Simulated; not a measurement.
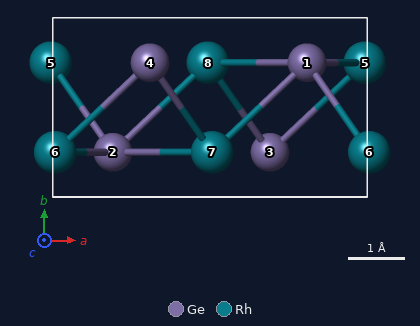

The structure as given in the input (ball-and-stick view of the cell of the calculation, along the c axis; atoms are numbered from 1 in the order of the input).

# GeRh: single-point calculation

System: GeRh (8 atoms in the cell).
Method: DFT PBE, scalar-relativistic, plane waves, PAW, no spin polarisation.

The structure derives from an entry of the Crystallography Open Database. Figures and captions count atoms from 1; the log counts them from 0 in places.

The input:
```yaml
crystal:
  lattice:
    - [5.7, 0.0, 0.0]
    - [0.0, 3.25, 0.0]
    - [0.0, 0.0, 6.48]
  atoms:
    - { symbol: Ge, position: [0.809, 0.75, 0.564] }
    - { symbol: Ge, position: [0.191, 0.25, 0.436] }
    - { symbol: Ge, position: [0.691, 0.25, 0.064] }
    - { symbol: Ge, position: [0.309, 0.75, 0.936] }
    - { symbol: Rh, position: [0.993, 0.75, 0.202] }
    - { symbol: Rh, position: [0.007, 0.25, 0.798] }
    - { symbol: Rh, position: [0.507, 0.25, 0.702] }
    - { symbol: Rh, position: [0.493, 0.75, 0.298] }
basis:
  ecutwfc: 420
kpoints:
  mp_grid: { grid: [4, 6, 4] }
hamiltonian:
  xc: pbe
scf:
  occupations: { method: gaussian, width: 0.1 }
output:
  forces: true
  stress: true
  eigenvalues: true
```

Launch command:
```bash
dft run input.yaml --threads 4 --pin off --max-ram 10240MiB --backend cpu --events-out ev --progress --plain --runs-dir out
```

Output:
```
Engine: dft, aarch64-unknown-linux-gnu
Pseudopotentials: kind: paw
Pseudopotential: Ge, paw, valence charge 14, recommended cutoff 420 eV (normal), Ge.paw
Pseudopotential: Rh, paw, valence charge 17, recommended cutoff 420 eV (normal), Rh.paw
Functional definition: PBE
  parameter kappa = 0.804
  parameter beta = 0.06672455060314922
  exchange = pbe_x(kappa = kappa, mu = beta*pi^2/3)
  correlation = pbe_c(beta = beta)
Crystal: 8 atoms, lattice volume = 120.042 Å³
Basis set: ecut = 420 eV, 2353 PW (Γ), exchange–correlation on 80×48×90 points (8 copies of the dense FFT grid, shifted against one another)
Bands: 75, of which v1, the nominal top of the filled ones, is band 62 counted from 1 (61 counted from 0)
Symmetry: 8 space group operations
Space group: Pnma (ITA 62), of the structure as read, at distance tolerance 4.9e-5 Å
k-points: 36 of 96
Non-local potential: Ge, projectors of the file, l = 0: 2, l = 1: 2, l = 2: 3, l = 3: 1
Non-local potential: Rh, projectors of the file, l = 0: 3, l = 1: 2, l = 2: 2, l = 3: 1
PAW form: soft (Blöchl's): semilocal exchange-correlation on the pseudo side does not see the compensation charge
PAW one-centre angular grid: Ge, 590 points (default); XC on 64 Gauss nodes
PAW one-centre angular grid: Rh, 590 points (default); XC on 64 Gauss nodes
Initial density: superposition of atomic densities (neutral atoms: chi_scale 0, normalization atom), corrected by the library's trained network
Initial wavefunctions: pseudopotential atomic-orbital guess
Functional: x = pbe(κ = 0.804, μ = 0.2195149727645171), c = pbe(β = 0.06672455060314922)
SCF iter   1: F=—  HF=-42795.711131 eV  |F-HF|=—  |Δ(HF+E_count)|=         —  Δρ=3.74e-3  dr2=4.37e-3  ethr=1.77e-3  ⟨swp⟩=5.3  Hψ=8884  notcnv=0  defer=50
preconditioner: auto → Kerker (q_TF=auto, 2.743 Å⁻¹)  [metal: Δε(μ)=0.058 eV  Ē_g=17.177 eV  σ=0.100 eV  W_gap=0.32  n_scr=42 (ndim 8)  ℏωp=32.5 eV  f_vac=0.000  D(μ)=5.25/eV (n_scr^D=42)]
SCF iter   2: F=—  HF=-42795.714854 eV  |F-HF|=—  |Δ(HF+E_count)|=   3.72e-3  Δρ=2.01e-3  dr2=1.25e-3  ethr=3.53e-6  ⟨swp⟩=3.0  Hψ=5988  notcnv=0  defer=56
SCF iter   3: F=—  HF=-42795.715575 eV  |F-HF|=—  |Δ(HF+E_count)|=   7.21e-4  Δρ=3.07e-4  dr2=9.69e-5  ethr=1.01e-6  ⟨swp⟩=2.2  Hψ=3816  notcnv=0  defer=56
SCF iter   4: F=—  HF=-42795.715513 eV  |F-HF|=—  |Δ(HF+E_count)|=   6.21e-5  Δρ=1.31e-4  dr2=1.80e-5  ethr=7.81e-8  ⟨swp⟩=2.0  Hψ=3642  notcnv=0  defer=56
SCF iter   5: F=—  HF=-42795.715513 eV  |F-HF|=—  |Δ(HF+E_count)|=   4.58e-7  Δρ=4.53e-5  dr2=2.93e-6  ethr=1.45e-8  ⟨swp⟩=2.1  Hψ=3688  notcnv=0  defer=56
SCF iter   6: F=—  HF=-42795.715512 eV  |F-HF|=—  |Δ(HF+E_count)|=   1.41e-6  Δρ=1.60e-5  dr2=3.08e-7  ethr=2.36e-9  ⟨swp⟩=2.0  Hψ=4079  notcnv=0  defer=56
SCF iter   7: F=-42795.715511 eV  HF=-42795.715511 eV  |F-HF|=6.16e-9  |Δ(HF+E_count)|=   2.21e-8  Δρ=3.88e-6  dr2=2.12e-8  ethr=8.06e-11  ⟨swp⟩=8.8  Hψ=10211  notcnv=0
SCF 1 converged in 7 iterations: F = -42795.715511 eV  dr2 = 2.12e-8
  greatest PAW one-centre occupation: 1.000 electrons in one spin orbital (limit 2), on the Rh atom at site 5 (counted from 0), in its partial waves of l = 0
```

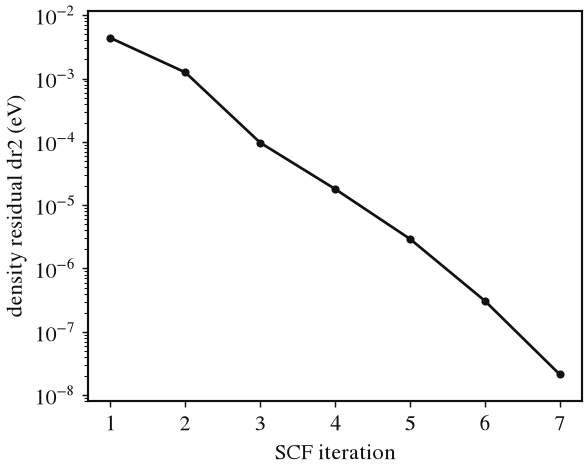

Convergence of the self-consistent field: density residual dr2 against the SCF iteration. The residual falls at every step.

```
SCF converged after 7 iterations
Free energy (F): -42795.715511 eV
Harris-Foulkes:  -42795.715511 eV  (|F-HF|=6.16e-9)
Internal energy: -42795.688925 eV  (E = F + TS)
E sigma→0 (E₀):  -42795.702218 eV
Entropy (-TS):   -0.026587 eV (-3.323 meV/atom)
Fermi energy:    17.000338 eV
--- Per-component energies (eV) ---
  E_band       = -793.893966
  E_kinetic    = 2756.083666
  E_local      = -15090.855562  (includes V_loc(G=0)·N_el)
  E_nonlocal   = 3099.537573
  E_hartree    = 6084.224314
  E_xc         = -1195.618662
  E_vxc        = -1380.800791  (∫ρ·V_xc dr)
  E_paw        = -22433.886048  (= ΣΔE_a)
  E_vpaw       = -2346.315658  (= ΣTr[D̂ρ^β])
  E_aug_tail   = 0.004741  (compensation charges beyond the density's cutoff)
  E_ewald      = -16015.178946
  E_smearing   = -0.026587  (= −TS)
  E_closure    = 0.000000  (closes the sum)
  Σ components = -42795.715511   (vs F -42795.715511, Δ=0.00e0)
--- Forces (eV/Å), atoms counted from 1 ---
  atom   1  Ge    -0.01541528     0.00000000    -0.14342016
  atom   2  Ge     0.01541528     0.00000000     0.14342016
  atom   3  Ge     0.01541528     0.00000000    -0.14342016
  atom   4  Ge    -0.01541528     0.00000000     0.14342016
  atom   5  Rh     0.11554871     0.00000000    -0.02011034
  atom   6  Rh    -0.11554871     0.00000000     0.02011034
  atom   7  Rh    -0.11554871     0.00000000    -0.02011034
  atom   8  Rh     0.11554871     0.00000000     0.02011034
  max |Σ_I F_I| component: 1.39e-17 eV/Å
--- Stress (GPa, compression-positive) ---
        4.303448       0.000000       0.000000
        0.000000       5.962327       0.000000
        0.000000       0.000000       4.091653
  P = ⅓ Tr σ = 4.7858 GPa (47.858 kbar)
--- Band table (eV; the first three rows and the last of 36) ---
  k-point 0: bands = ["-61.2307", "-61.2244", "-61.2170", "-61.2109", "-29.3314", "-29.3230", "-29.2114", "-29.2022", "-29.1758", "-29.1343", "-29.1321", "-29.1092", "-29.0768", "-29.0601", "-29.0564", "-29.0393", "-7.4047", "-7.4009", "-7.3948", "-7.3847", "-7.3525", "-7.3478", "-7.3306", "-7.3305", "-7.3259", "-7.3245", "-7.3196", "-7.3134", "-7.3128", "-7.3110", "-7.3069", "-7.3043", "-7.2878", "-7.2859", "-7.2853", "-7.2729", "4.9333", "6.9957", "8.1076", "8.9948", "10.9782", "11.3076", "12.8148", "12.9003", "13.1810", "13.2580", "13.4678", "13.6497", "13.7773", "13.9380", "14.4408", "14.6448", "14.8009", "14.8039", "15.0295", "15.1126", "15.4688", "15.5888", "15.8206", "16.0004", "16.0467", "16.6440", "17.3974", "18.7096", "19.1739", "19.4432", "21.8423", "22.0828", "22.5951", "22.9450", "22.9609", "23.7946", "25.2433", "25.4127", "25.8834"]
  k-point 1: bands = ["-61.2300", "-61.2258", "-61.2156", "-61.2115", "-29.3302", "-29.3242", "-29.2100", "-29.2037", "-29.1708", "-29.1453", "-29.1239", "-29.1113", "-29.0753", "-29.0654", "-29.0510", "-29.0408", "-7.4040", "-7.4013", "-7.3934", "-7.3862", "-7.3516", "-7.3482", "-7.3305", "-7.3304", "-7.3244", "-7.3234", "-7.3201", "-7.3155", "-7.3150", "-7.3104", "-7.3075", "-7.3031", "-7.2879", "-7.2865", "-7.2832", "-7.2744", "5.1447", "6.5195", "8.3439", "8.9008", "10.8171", "12.1496", "12.3007", "12.8849", "13.2174", "13.2290", "13.5685", "13.6917", "13.7142", "13.8146", "14.4018", "14.6631", "14.7288", "14.7356", "14.9176", "15.4949", "15.5417", "15.5860", "15.8303", "15.9395", "16.0209", "16.2445", "17.5589", "19.1020", "19.3285", "19.6194", "21.5484", "21.8041", "22.0829", "22.1989", "23.6172", "24.6209", "25.0111", "25.7000", "26.0460"]
  k-point 2: bands = ["-61.2282", "-61.2282", "-61.2133", "-61.2133", "-29.3272", "-29.3272", "-29.2069", "-29.2069", "-29.1590", "-29.1590", "-29.1167", "-29.1167", "-29.0713", "-29.0713", "-29.0450", "-29.0450", "-7.4025", "-7.4025", "-7.3899", "-7.3899", "-7.3496", "-7.3496", "-7.3304", "-7.3304", "-7.3215", "-7.3215", "-7.3202", "-7.3202", "-7.3144", "-7.3144", "-7.3040", "-7.3040", "-7.2877", "-7.2877", "-7.2785", "-7.2785", "5.7331", "5.7331", "8.6630", "8.6630", "11.3272", "11.3272", "12.8926", "12.8926", "13.2374", "13.2374", "13.7162", "13.7162", "13.7463", "13.7463", "14.3208", "14.3208", "14.7386", "14.7386", "15.3239", "15.3239", "15.4932", "15.4932", "15.9321", "15.9321", "15.9583", "15.9583", "18.1247", "18.1247", "20.5755", "20.5755", "20.6726", "20.6726", "22.2820", "22.2820", "24.4049", "24.4049", "25.1991", "25.1991", "25.6789"]
  k-point 35: bands = ["-61.2179", "-61.2179", "-61.2179", "-61.2179", "-29.2474", "-29.2474", "-29.2474", "-29.2474", "-29.1588", "-29.1588", "-29.1588", "-29.1588", "-29.1008", "-29.1008", "-29.1008", "-29.1008", "-7.3921", "-7.3921", "-7.3921", "-7.3921", "-7.3345", "-7.3345", "-7.3345", "-7.3345", "-7.3181", "-7.3181", "-7.3181", "-7.3181", "-7.2979", "-7.2979", "-7.2979", "-7.2979", "-7.2815", "-7.2815", "-7.2815", "-7.2815", "8.4037", "8.4037", "8.4037", "8.4037", "11.5496", "11.5496", "11.5496", "11.5496", "13.3150", "13.3150", "13.3150", "13.3150", "13.9689", "13.9689", "13.9689", "13.9689", "15.1003", "15.1003", "15.1003", "15.1003", "15.7124", "15.7124", "15.7124", "15.7124", "16.8812", "16.8812", "16.8812", "16.8812", "20.5134", "20.5134", "20.5134", "20.5134", "21.6360", "21.6360", "21.6360", "21.6360", "23.6447", "23.6447", "23.6447"]
```

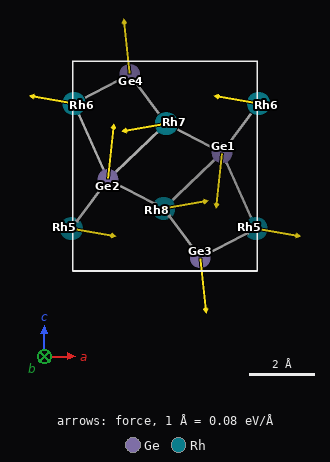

Forces on the atoms as yellow arrows (ball-and-stick view of the cell of the calculation, along the b axis; atoms are numbered from 1 in the order of the input). The largest act on all 4 Ge atoms (0.14 eV/Å); all 4 Rh atoms (0.12 eV/Å). The geometry is not a stationary point of this energy.

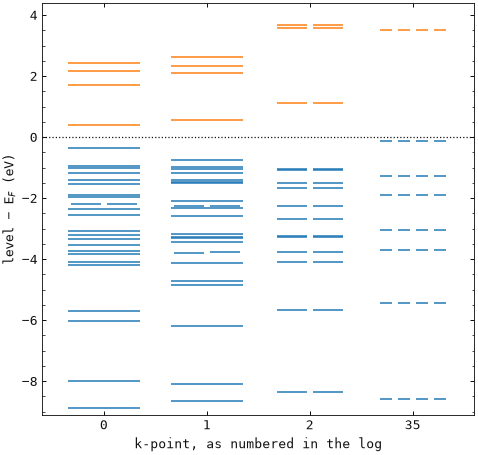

Kohn–Sham levels near the Fermi level (dotted) at the few k-points that the log prints; levels within 0.02 eV of each other stand side by side. The system is metallic on the full mesh.

Results in brief:

| quantity | value |
| --- | --- |
| outcome | converged |
| space group (tolerance 0.01 Å) | Pnma (62) |
| electrons treated | 124 |
| free energy | −42795.7155 eV |
| Fermi energy | 17.000 eV |
| gap on the k-point mesh | none (metallic) |
| pressure | 4.79 GPa |
| largest force (length of the vector) | 0.144 eV/Å |
| hardware | 4 threads of Arm Neoverse V2, 24 GiB of memory available, shared host |
| wall time | 3.9 s (CPU time 15 s) |
| peak memory | 0.64 GiB |
